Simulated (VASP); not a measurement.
# Geometry relaxation of TaAs (part 1 of 2)

System: TaAs (I4₁md, 4 atoms in the cell).
Method: Kohn-Sham DFT of a periodic cell, PBEsol, VASP PAW PBE potentials, recommended, no spin polarisation (VASP 6.6.1).

The structure derives from a Materials Project entry.

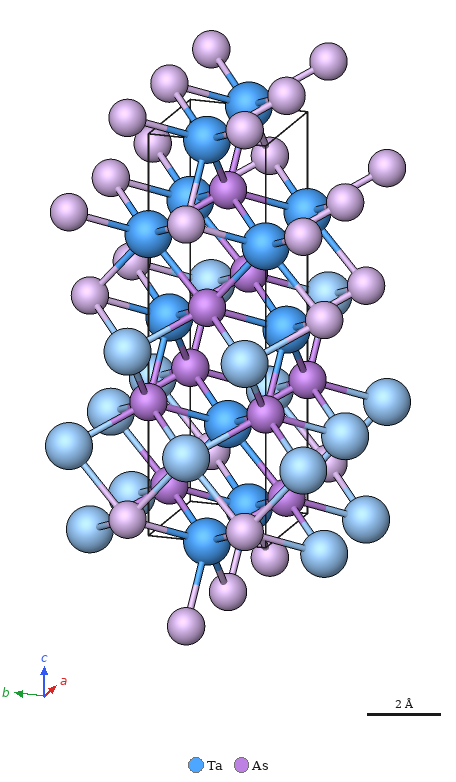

The input geometry (ball-and-stick view of the cell 2 times as large as that of the calculation, set on its symmetry axes, seen at an oblique angle; neighbours outside the cell are drawn fainter). An atom can appear more than once, as a periodic image.

**INCAR**
```
ALGO = Normal ; EDIFF = 1E-7
EDIFFG = -0.005 ; ENCUT = 600
GGA = PS ; IBRION = 2
ISIF = 3 ; ISMEAR = 1
KPAR = 4 ; LASPH = T
LCHARG = F ; LREAL = F
LWAVE = F ; NELM = 80
NSW = 90 ; PREC = Accurate
SIGMA = 0.1
```

**KPOINTS**
```
k-points
0
Gamma
  16 16 16
```

**POSCAR**
```
TaAs                                    
1.0
   -1.7165321199      1.7165321199      5.7984136935
    1.7165321199     -1.7165321199      5.7984136935
    1.7165321199      1.7165321199     -5.7984136935
  Ta              As            
     2     2
Direct
     0.5003029945563673    0.0003029945563673    0.5000000000000000
     0.7503029945563673    0.7503029945563673    0.0000000000000000
     0.0822964254436337    0.5822964254436338    0.5000000000000000
     0.3322964254436337    0.3322964254436337    0.0000000000000000
```

Run on 4 threads of Intel Xeon (Granite Rapids), 64 GiB of memory available, shared host.

Launch command:
```bash
cat potpaw_PBE.64/Ta_pv/POTCAR potpaw_PBE.64/As/POTCAR > POTCAR
mpirun -np 4 vasp_std > vasp.out
```

**OSZICAR**
```
N       E                     dE             d eps       ncg     rms          rms(c)
DAV:   1     0.257298985956E+03    0.25730E+03   -0.18351E+04 13968   0.173E+03
DAV:   2    -0.266881614714E+02   -0.28399E+03   -0.27530E+03 16108   0.419E+02
DAV:   3    -0.392869635795E+02   -0.12599E+02   -0.12186E+02 18028   0.729E+01
DAV:   4    -0.395332786110E+02   -0.24632E+00   -0.24346E+00 17324   0.913E+00
DAV:   5    -0.395389609279E+02   -0.56823E-02   -0.56719E-02 17528   0.113E+00    0.221E+01
DAV:   6    -0.378667933757E+02    0.16722E+01   -0.57963E+00 17440   0.151E+01    0.952E+00
DAV:   7    -0.377502338084E+02    0.11656E+00   -0.53603E-01 18900   0.484E+00    0.258E+00
DAV:   8    -0.377310448379E+02    0.19189E-01   -0.54560E-02 17824   0.116E+00    0.270E-01
DAV:   9    -0.377307300886E+02    0.31475E-03   -0.41150E-03 17820   0.358E-01    0.107E-01
DAV:  10    -0.377306741840E+02    0.55905E-04   -0.45019E-04 17200   0.180E-01    0.139E-02
DAV:  11    -0.377306729560E+02    0.12281E-05   -0.32375E-05 18872   0.324E-02    0.108E-02
DAV:  12    -0.377306699859E+02    0.29700E-05   -0.12147E-05 18244   0.239E-02    0.118E-03
DAV:  13    -0.377306699773E+02    0.86093E-08   -0.52609E-07 16488   0.455E-03
   1 F= -.37730670E+02 E0= -.37730707E+02  d E =-.377307E+02
       N       E                     dE             d eps       ncg     rms          rms(c)
DAV:   1    -0.377307749931E+02   -0.10501E-03   -0.39800E-03 15008   0.649E-01    0.930E-02
DAV:   2    -0.377306799839E+02    0.95009E-04   -0.20510E-04 15452   0.125E-01    0.354E-02
DAV:   3    -0.377306603777E+02    0.19606E-04   -0.68874E-05 17748   0.674E-02    0.944E-03
DAV:   4    -0.377306604189E+02   -0.41259E-07   -0.13022E-05 17908   0.183E-02    0.483E-03
DAV:   5    -0.377306601799E+02    0.23901E-06   -0.80748E-06 17720   0.188E-02    0.603E-03
DAV:   6    -0.377306602692E+02   -0.89267E-07   -0.10622E-06 17832   0.584E-03    0.896E-04
DAV:   7    -0.377306602799E+02   -0.10692E-07   -0.54841E-08 10080   0.148E-03
   2 F= -.37730660E+02 E0= -.37730697E+02  d E =0.969747E-05
       N       E                     dE             d eps       ncg     rms          rms(c)
DAV:   1    -0.377307223790E+02   -0.62110E-04   -0.15863E-03 14396   0.410E-01    0.586E-02
DAV:   2    -0.377306842598E+02    0.38119E-04   -0.81367E-05 14504   0.790E-02    0.223E-02
DAV:   3    -0.377306756147E+02    0.86451E-05   -0.27336E-05 17356   0.425E-02    0.595E-03
DAV:   4    -0.377306749319E+02    0.68280E-06   -0.51342E-06 17784   0.115E-02    0.303E-03
DAV:   5    -0.377306747351E+02    0.19682E-06   -0.31799E-06 17448   0.118E-02    0.380E-03
DAV:   6    -0.377306744680E+02    0.26708E-06   -0.41518E-07 14020   0.369E-03    0.574E-04
DAV:   7    -0.377306744582E+02    0.98189E-08   -0.29781E-08  8636   0.111E-03
   3 F= -.37730674E+02 E0= -.37730711E+02  d E =-.448083E-05
```

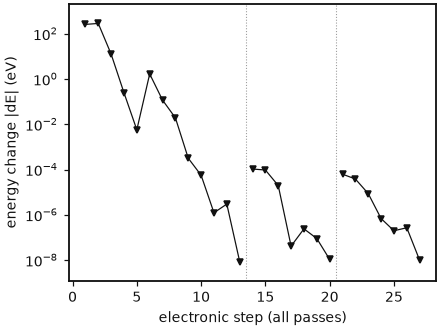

Convergence of the self-consistent field: energy change |dE| against the electronic step. Each stretch between dotted lines is the SCF of one geometry step of a relaxation. The 3 ionic steps take 7 to 13 electronic steps each. The density is held fixed in the first few steps, and dE rises again when its update begins.

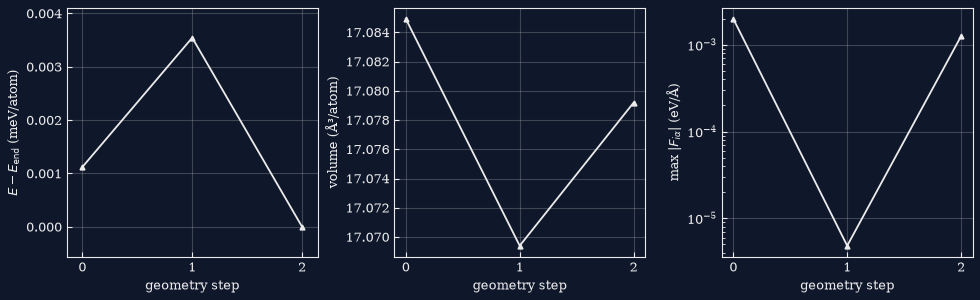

Progress of the relaxation, step by step (steps are counted from 0). The atoms keep their places (all moves are under 0.005 Å). The cell doesn't change. The space group stays I4_1md (No. 109). Over 2 geometry steps the energy falls by next to nothing (0.0 meV per atom). Largest force component: 0.002 eV/Å at the start, 0.0013 eV/Å at the end. (Atoms are counted from 1 in the order of the input.)

**Parts of OUTCAR**
```
EDIFF = 1E-7
   EDIFFG = -0.005
   ENCUT = 600
   GGA = PS
   IBRION = 2
   ISIF = 3
   ISMEAR = 1
   LASPH = T
   LREAL = F
   NELM = 80
   NSW = 90
   PREC = Accurate

 ion  position               nearest neighbor table
   1  0.500  0.000  0.500-   4 2.60   4 2.60   3 2.61   3 2.61   3 2.61   3 2.61   2 3.37   2 3.37
                             2 3.37   2 3.37
   2  0.750  0.750  0.000-   3 2.60   3 2.60   4 2.61   4 2.61   4 2.61   4 2.61   1 3.37   1 3.37
                             1 3.37   1 3.37
   3  0.082  0.582  0.500-   2 2.60   2 2.60   1 2.61   1 2.61   1 2.61   1 2.61
   4  0.332  0.332  0.000-   1 2.60   1 2.60   2 2.61   2 2.61   2 2.61   2 2.61

  LATTYP: Found a body centered tetragonal cell.
 ALAT       =     3.4330642398
 C/A-ratio  =     3.3779814699

  Lattice vectors:

 A1 = (  -1.7165321199,   1.7165321199,   5.7984136935)
 A2 = (   1.7165321199,  -1.7165321199,   5.7984136935)
 A3 = (   1.7165321199,   1.7165321199,  -5.7984136935)

Analysis of symmetry for initial positions (statically):
=====================================================================
 Subroutine PRICEL returns:
 Original cell was already a primitive cell.

 Routine SETGRP: Setting up the symmetry group for a
 body centered tetragonal supercell.

 Subroutine GETGRP returns: Found  8 space group operations
 (whereof  4 operations were pure point group operations)
 out of a pool of 16 trial point group operations.

The static configuration has the point symmetry C_2v.
 The point group associated with its full space group is C_4v.

Analysis of symmetry for dynamics (positions and initial velocities):
=====================================================================
 Subroutine PRICEL returns:
 Original cell was already a primitive cell.

 Routine SETGRP: Setting up the symmetry group for a
 body centered tetragonal supercell.

 Subroutine GETGRP returns: Found  8 space group operations
 (whereof  4 operations were pure point group operations)
 out of a pool of 16 trial point group operations.

The dynamic configuration has the point symmetry C_2v.
 The point group associated with its full space group is C_4v.

 Subroutine INISYM returns: Found  8 space group operations
 (whereof  4 operations are pure point group operations),
 and found     1 'primitive' translations

----------------------------------------------------------------------------------------

                                     Primitive cell

  volume of cell :      68.3397

  direct lattice vectors                    reciprocal lattice vectors
    -1.716532120  1.716532120  5.798413693     0.000000000  0.291284966  0.086230481
     1.716532120 -1.716532120  5.798413693     0.291284966  0.000000000  0.086230481
     1.716532120  1.716532120 -5.798413693     0.291284966  0.291284966  0.000000000

  length of vectors
     6.286061279  6.286061279  6.286061279     0.303780558  0.303780558  0.411939149

  position of ions in fractional coordinates (direct lattice)
     0.500302995  0.000302995  0.500000000
     0.750302995  0.750302995  0.000000000
     0.082296425  0.582296425  0.500000000
     0.332296425  0.332296425  0.000000000

  ion indices of the primitive-cell ions
   primitive index   ion index
                 1           1
                 2           2
                 3           3
                 4           4

----------------------------------------------------------------------------------------

 KPOINTS: k-points

Automatic generation of k-mesh.
 Grid dimensions read from file:
 generate k-points for:   16   16   16

 Generating k-lattice:

  Cartesian coordinates                     Fractional coordinates (reciprocal lattice)
     0.000000000  0.018205310  0.005389405     0.062500000  0.000000000  0.000000000
     0.018205310  0.000000000  0.005389405     0.000000000  0.062500000  0.000000000
     0.018205310  0.018205310  0.000000000     0.000000000  0.000000000  0.062500000

  Length of vectors
     0.018986285  0.018986285  0.025746197

  Shift w.r.t. Gamma in fractional coordinates (k-lattice)
     0.000000000  0.000000000  0.000000000

 Subroutine IBZKPT returns following result:
 ===========================================

 Found    349 irreducible k-points:

 Following reciprocal coordinates:
            Coordinates               Weight
  0.000000  0.000000  0.000000      1.000000
  0.062500  0.000000 -0.000000      8.000000
  0.125000  0.000000 -0.000000      8.000000
  0.187500  0.000000 -0.000000      8.000000
  0.250000  0.000000 -0.000000      8.000000
  0.312500  0.000000 -0.000000      8.000000
  0.375000  0.000000 -0.000000      8.000000
  0.437500  0.000000 -0.000000      8.000000
  0.500000  0.000000 -0.000000      4.000000
  0.062500  0.062500 -0.000000      8.000000
  0.125000  0.062500 -0.000000     16.000000
  0.187500  0.062500 -0.000000     16.000000
  0.250000  0.062500 -0.000000     16.000000
  0.312500  0.062500 -0.000000     16.000000
  0.375000  0.062500 -0.000000     16.000000
  0.437500  0.062500 -0.000000     16.000000
  0.500000  0.062500 -0.000000     16.000000
 -0.437500  0.062500  0.000000     16.000000
 -0.375000  0.062500  0.000000     16.000000
 -0.312500  0.062500  0.000000     16.000000
 -0.250000  0.062500  0.000000     16.000000
 -0.187500  0.062500  0.000000     16.000000
 -0.125000  0.062500  0.000000     16.000000
 -0.062500  0.062500  0.000000      4.000000
 [... further k-points ...]
   k-points           NKPTS =    349   k-points in BZ     NKDIM =    349   number of bands    NBANDS=     20
   number of dos      NEDOS =    301   number of ions     NIONS =      4
   total plane-waves  NPLWV = 125000
   dimension x,y,z NGX =    50 NGY =   50 NGZ =   50
   dimension x,y,z NGXF=   100 NGYF=  100 NGZF=  100
   ions per type =               2   2
   NGX,Y,Z   is equivalent  to a cutoff of  13.22, 13.22, 13.22 a.u.
   NGXF,Y,Z  is equivalent  to a cutoff of  26.45, 26.45, 26.45 a.u.
 SYSTEM =  unknown system
   PREC   = accura    normal or accurate (medium, high low for compatibility)
   ISTART =      0    job   : 0-new  1-cont  2-samecut
   ICHARG =      2    charge: 1-file 2-atom 10-const
   ISPIN  =      1    spin polarized calculation?
   LNONCOLLINEAR =      F non collinear calculations
   LSORBIT =      F    spin-orbit coupling
   LASPH  =      T    aspherical Exc in radial PAW
   ENCUT  =  600.0 eV  44.10 Ry    6.64 a.u.  12.55 12.55 12.55*2*pi/ulx,y,z
   NELM   =     80;   NELMIN=  2; NELMDL= -5     # of ELM steps
   EDIFF  = 0.1E-06   stopping-criterion for ELM
   LREAL  =      F    real-space projection
   EDIFFG = -.5E-02   stopping-criterion for IOM
   NSW    =     90    number of steps for IOM
   IBRION =      2    ionic relax: 0-MD 1-quasi-New 2-CG
   NFREE  =      1    steps in history (QN), initial steepest desc. (CG)
   ISIF   =      3    stress and relaxation
   ISYM   =      2    0-nonsym 1-usesym 2-fastsym
   POTIM  = 0.5000    time-step for ionic-motion
   TEBEG  =    0.0;   TEEND  =   0.0 temperature during run
   PSTRESS=    0.0 pullay stress
   NELECT =      32.0000    total number of electrons
   NUPDOWN=      -1.0000    fix difference up-down
   EMIN   =  10.00;   EMAX   =-10.00  energy-range for DOS
   EFERMI =   0.00;   METHOD = LEGACY
   ISMEAR =     1;   SIGMA  =   0.10  broadening in eV -4-tet -1-fermi 0-gaus
   EFERMI_NEDOS =   21; number of points for ismear=-14 and -15
   IALGO  =     38    algorithm
   IMIX   =      4    mixing-type and parameters
     AMIX     =   0.40;   BMIX     =  1.00
     AMIX_MAG =   1.60;   BMIX_MAG =  1.00
  volume/ion in A,a.u.               =      17.08       115.29
  Fermi-wavevector in a.u.,A,eV,Ry     =   1.271258  2.402330 21.988344  1.616098
  Thomas-Fermi vector in A             =   2.404201
   LORBIT       =      0    0 simple, 1 ext, 2 COOP (PROOUT), +10 PAW based schemes
   GGA     = PS    functional components
   LHFCALC =     F    Hartree Fock is set to
   AEXX    =    0.0000 exact exchange contribution
   IVDW    =     0    specifies the selected vdW correction
   LEPSILON=     F    determine dielectric tensor
   LRPA    =     F    only Hartree local field effects (RPA)
 conjugate gradient relaxation of ions
 non-spin polarized calculation
 Methfessel and Paxton  Order N= 1 SIGMA  =   0.10
  energy-cutoff  :      600.00
  volume of cell :       68.34
 maximum number of plane-waves:      2304
   NGX = 25   NGY = 25   NGZ = 25

--------------------------------------- Ionic step        1  -------------------------------------------

 number of electron      32.0000002 magnetization

 Free energy of the ion-electron system (eV)
  ---------------------------------------------------
  ext. energy  EPLUGINS =         0.00000000
  ---------------------------------------------------
  free energy    TOTEN  =       -37.73066998 eV

  energy without entropy =      -37.73078080  energy(sigma->0) =      -37.73070692

------------------------ aborting loop because EDIFF is reached ----------------------------------------
```

The PBEsol cell relaxation behind this (4 atoms in its input) needed 6.5 min (wall time) on 4 MPI ranks of Intel Xeon 6975P-C (Granite Rapids). The machine was shared with other jobs.
